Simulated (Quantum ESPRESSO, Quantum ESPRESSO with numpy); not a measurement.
# What limits the mobility in CaO (Lime), part 2 of 2

Estimate the carrier mobilities of CaO (Lime) from masses, dielectric constants, phonons and deformation potentials.

Quantum ESPRESSO 7.5; DFT PBE, scalar-relativistic, plane waves, PseudoDojo norm-conserving pseudopotentials, table sr-pbe-0.4.1-standard.

So far, mean eps_0 (ions relaxed, fixed cell): step 6 (dynmat.x) 16.3.

## Step 8: Models fed with these numbers

The masses and dielectric data now enter closed formulas: Feynman's polaron for polar coupling, and, with the potentials and the stiffness, relaxation times for acoustic, polar and impurity scattering.

This step: DFT PBE, scalar-relativistic, plane waves, PseudoDojo norm-conserving pseudopotentials, table sr-pbe-0.4.1-standard (Quantum ESPRESSO with numpy post-processing).

This step gave:

```
electron hydrogenic level : 29.2 meV, effective-mass donor or acceptor, conductivity mass and static constant
electron bohr radius      : 15.1 Å
hole hydrogenic level     : 72.3 meV, effective-mass donor or acceptor, conductivity mass and static constant
hole bohr radius          : 6.1 Å
Wannier exciton binding   : 389, 20.8 meV, with eps_inf and with eps_static
```

Parabolic valleys; elastic rates added, polar scattering with in-scattering (Rode's ladder). Electrons at 300 K, model:

| n = N_ionised (cm^-3) | mobility (cm²/Vs) | \|S\| (uV/K) | conductivity (S/cm) | power factor (uW/cm K²) |
| --- | --- | --- | --- | --- |
| 1.00e15 | 76 | 1077 | 0.0122 | 0.0141 |
| 1.00e16 | 75.7 | 878 | 0.121 | 0.0936 |
| 1.00e17 | 74 | 681 | 1.18 | 0.55 |
| 1.00e18 | 66.6 | 487 | 10.7 | 2.53 |
| 1.00e19 | 51.7 | 294 | 82.8 | 7.15 |
| 1.00e20 | 34.6 | 118 | 554 | 7.77 |

Isotropic Froehlich model, one effective LO mode; binding, v, w, mass and radius near 0 K, while the mobility takes v and w at 300 K. Polarons, by row:

| carrier | Froehlich alpha | alpha hw (meV) | Feynman binding energy (meV) | v | w | model mass v²/w² (band masses) | radius (Å) | Hellwarth mobility at 300 K (cm²/Vs) |
| --- | --- | --- | --- | --- | --- | --- | --- | --- |
| electron | 2.33 | 157 | 163 | 3.25 | 2.62 | 1.55 | 15.1 | 22 |
| hole | 3.67 | 247 | 263 | 3.54 | 2.38 | 2.22 | 7.35 | 3.88 |

300 K, model. The mobility, electron, mobility by carriers:

| carriers (cm^-3) | mobility, electron, mobility (cm²/Vs) |
| --- | --- |
| 1.0e15 | 76 |
| 1.0e16 | 75.7 |
| 1.0e17 | 74 |
| 1.0e18 | 66.6 |
| 1.0e19 | 51.7 |
| 1.0e20 | 34.6 |

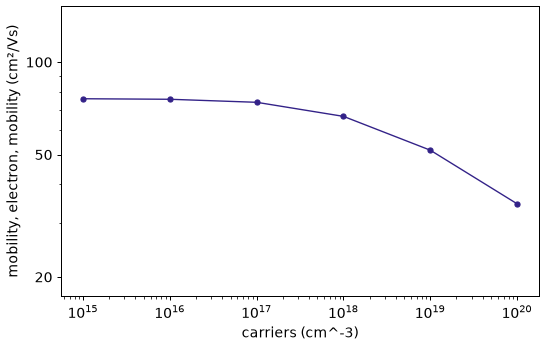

Mobility, electron, mobility against carriers.

Models at n = N_ionised = 1e16 cm^-3; no intervalley or optical deformation scattering. The electron mobility by temperature; values in cm²/Vs:

| temperature (K) | Hellwarth polaron | acoustic | polar optical | impurity | total |
| --- | --- | --- | --- | --- | --- |
| 100 | 1690 | 8080 | 18700 | 19500 | 3440 |
| 150 | 178 | 4400 | 1380 | 31800 | 937 |
| 200 | 60.8 | 2860 | 352 | 45200 | 300 |
| 300 | 22 | 1560 | 80.7 | 75200 | 75.7 |
| 400 | 13.6 | 1010 | 36.8 | 1.1e5 | 35.3 |
| 500 | 10.3 | 723 | 22.9 | 1.4e5 | 22.1 |
| 700 | 7.59 | 436 | 13.5 | 2.2e5 | 13.1 |

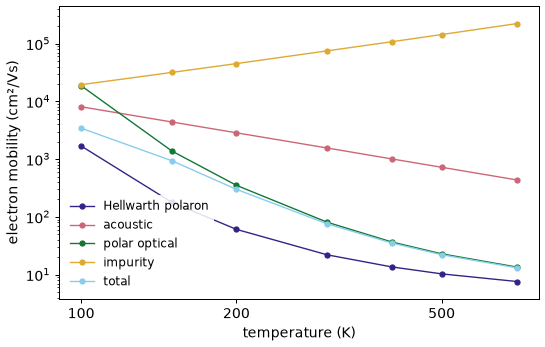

Electron mobility, plotted against temperature.

Models at n = N_ionised = 1e16 cm^-3; no intervalley or optical deformation scattering. The hole mobility, Hellwarth polaron by temperature:

| temperature (K) | hole mobility, Hellwarth polaron (cm²/Vs) |
| --- | --- |
| 100 | 301 |
| 150 | 31.6 |
| 200 | 10.8 |
| 300 | 3.88 |
| 400 | 2.42 |
| 500 | 1.87 |
| 700 | 1.42 |

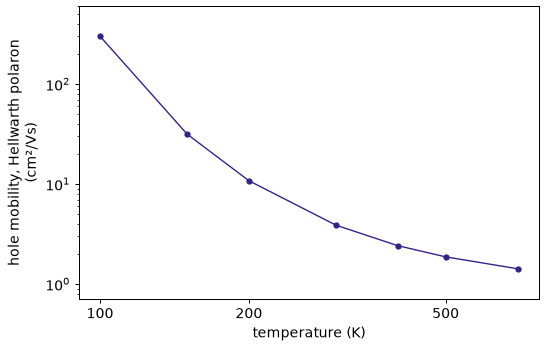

Hole mobility, Hellwarth polaron, plotted against temperature.

Formulas: α = (e²/4πε₀ħ)(1/ε∞ − 1/ε₀)√(m/2ħω) with the density-of-states mass of one valley; Feynman's variational v and w at temperature (Ōsaka), with Hellwarth's mobility on the conductivity mass; acoustic rate ∝ D² kT g(E)/C; Brooks–Herring impurities; elastic rates added at each energy, and the polar term solved with its in-scattering on Rode's ladder of energies E ± ħω; hydrogenic level 13.6 eV · m/ε₀² on the conductivity mass.

The models took:

| Property | Result |
| --- | --- |
| masses from | DFT PBE, scalar-relativistic, plane waves, PseudoDojo norm-conserving pseudopotentials, table sr-pbe-0.4.1-standard  |
| coupling from | DFT PBE, scalar-relativistic, plane waves, PseudoDojo norm-conserving pseudopotentials, table sr-pbe-0.4.1-standard  |
| ε∞ | 3.775  |
| ε static | 16.32  |
| LO energy | 67.39 meV, effective (Hellwarth-Biaggio B) |
| longitudinal modulus | 210.9 GPa |
| potential reference | deepest semicore band  |
| electron DOS mass | 0.651 m_e, one valley and band |
| electron conductivity mass | 0.572 m_e |
| electron valleys or bands | 3  |
| electron deformation potential | 5.25 eV (0.5 at least) |
| hole DOS mass | 1.61 m_e, one valley and band |
| hole conductivity mass | 1.42 m_e |
| hole valleys or bands | 3  |

## Step 9: Outcome

```
electron polaron                           : α = 2.33, binding 163 meV, Hellwarth mobility (polar modes) 22 cm²/Vs at 300 K
hole polaron                               : α = 3.67, binding 263 meV, Hellwarth mobility (polar modes) 3.88 cm²/Vs at 300 K
electron mobility, model, 300 K, 1e17 cm⁻³ : 74 cm²/Vs
electron hydrogenic level                  : 29.2 meV, effective-mass donor or acceptor, conductivity mass and static constant
electron bohr radius                       : 15.1 Å
hole hydrogenic level                      : 72.3 meV, effective-mass donor or acceptor, conductivity mass and static constant
hole bohr radius                           : 6.1 Å
Wannier exciton binding                    : 389, 20.8 meV, with eps_inf and with eps_static
```

What this shows: Both carriers couple with intermediate strength, and form large polarons of raised mass. No relaxation-time mobility is given for the hole: its polar coupling is too strong for a scattering picture. The continuum model cannot tell whether a carrier traps itself on a few atoms, as holes do in many halides and oxides. Two models stand side by side: the polaron model dresses the carrier and counts polar modes alone, while the relaxation-time model keeps the bare mass and adds acoustic and impurity scattering, so their mobilities need not agree. Hellwarth's formula also reads low where kT is well under the phonon energy, by about 3kT/2ħω. For electrons at 300 K and 1e16 cm⁻³ the polar optical scattering limits the model's mobility. These are closed-form models on parabolic, isotropic bands, good for trends. They leave out intervalley, optical deformation and piezoelectric scattering, so where polar coupling is weak the mobilities can be several times too high, for holes up to ten times. Semilocal functionals usually give gaps that are too small, and light masses that are too light along with them. Without spin–orbit coupling the valence top is threefold; the coupling would split off one band and change the heavy-hole masses.

Wall times in the study that this comes from, which may hold more runs than are used here (PBE, CaO, 2 atoms, cutoff 84 Ry), on shared hosts:

| program | run | k-mesh | hardware | runs | wall time |
| --- | --- | --- | --- | --- | --- |
| Quantum ESPRESSO's pw.x | SCF | 8×8×8 | 4 MPI ranks of Arm Neoverse V1 | 1 | 6.5 s |
| Quantum ESPRESSO's pw.x | bands at fixed density | – | 4 MPI ranks of Arm Neoverse V1 | 1 | 19 s |
| Quantum ESPRESSO's ph.x | phonons by linear response | 8×8×8 | 4 MPI ranks of Arm Neoverse V1 | 1 | 82 s |
| Quantum ESPRESSO's dynmat.x | zone-centre modes, IR and Raman | 8×8×8 | 1 thread of Arm Neoverse V1 | 2 | 0.46 s each |

Each time is that of one step. Some steps read the files of earlier runs, which need not all be listed here.

[Launcher and loader lines and one remark on files are left out of these logs.]

[Logs are printed without paths, hosts, clocks, repeated set-up lines and the standing remarks that a program may print on its own settings, such as how far it seeks lower states.]

[Hosts, paths, dates, database ids (printed as entryN), source tags and the programs' standing remarks are cut or masked in the printed files.]
